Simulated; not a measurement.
**C: density, localisation and related maps**

The calculation's input:

```
crystal:
  lattice:
    - [2.5552893324, 0.0, 0.0]
    - [-1.2776446662, 2.2129454759, 0.0]
    - [0.0, 0.0, 4.1727983206]
  atoms:
    - { symbol: C, position: [0.6666666667, 0.3333333333, 0.9375] }
    - { symbol: C, position: [0.3333333333, 0.6666666667, 0.4375] }
    - { symbol: C, position: [0.6666666667, 0.3333333333, 0.5625] }
    - { symbol: C, position: [0.3333333333, 0.6666666667, 0.0625] }
hamiltonian:
  xc: { exchange: b88, correlation: pbe }
  pseudopotentials: { kind: paw }
kpoints:
  mp_grid: { grid: [12, 12, 7] }
scf:
  occupations: { method: fermi_dirac, width: 0.05 }
output:
  forces: true
  stress: true
  eigenvalues: true
  write_density: true
  write_potential: true
  elf: true
  volumetric_format: npy
```

Launched as:

```sh
dft run input.yaml --threads 2 --pin off --max-ram 5120MiB --backend cpu --events-out ev --progress --plain --runs-dir out
```

Below, planes, directions and counts refer to the conventional cell (a = 2.56 Å, b = 2.56 Å, c = 4.17 Å, α = 90.00°, β = 90.00°, γ = 120.00°).

Space group P6₃/mmc; computed pressure about −13 GPa in this cell.

Theory: Kohn-Sham DFT of a periodic cell, BPBE, built-in PAW.

Core electrons are frozen (PAW), and the valence fields are smoothed inside the atomic spheres.

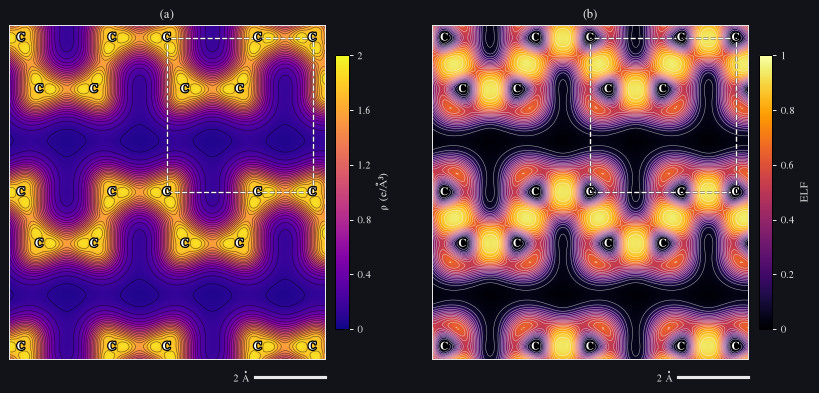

Figure 1. (a) valence charge density (pseudo); (b) ELF on the (110) plane of the conventional cell.

### Describe what can be read from this map.

The plane passes through C nuclei.
C–C (1.56 Å): ρ at the midpoint is about 1.6 e/Å³; the ELF peaks at about 0.95 between the atoms, as expected for a covalent bond.
Between the atoms the lowest density in this plane is 0.06 e/Å³.

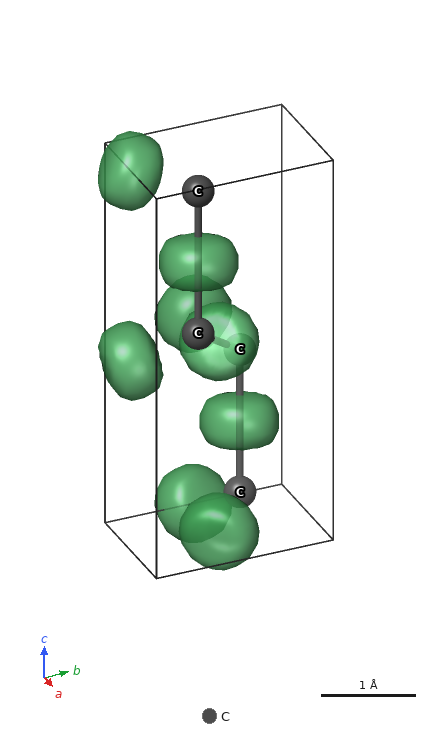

Figure 2. Isosurface of the electron localisation function at 0.8 (green), seen slightly off an axis. Only the valence region is drawn (cores and ρ < 0.01 e/Å³ removed). Sticks mark near contacts.

### Describe the localisation domains.

At this value the surface marks out eight regions between bonded C–C atoms (shared pairs), counted in one cell of 4 atoms. Regions shared between cells count once.

### Metal or insulator at this level of theory?

It is gapped, with a Kohn–Sham gap of 3.5 eV on the k-point mesh, an upper bound to the gap of this method.

The BPBE single point behind this (4 atoms in its input) took 0.78 s of wall time on 2 threads of Intel Xeon at 2.6 GHz (Ice Lake), with a peak memory of 0.35 GiB. The host was shared, so the time is rough. The program was a development build.
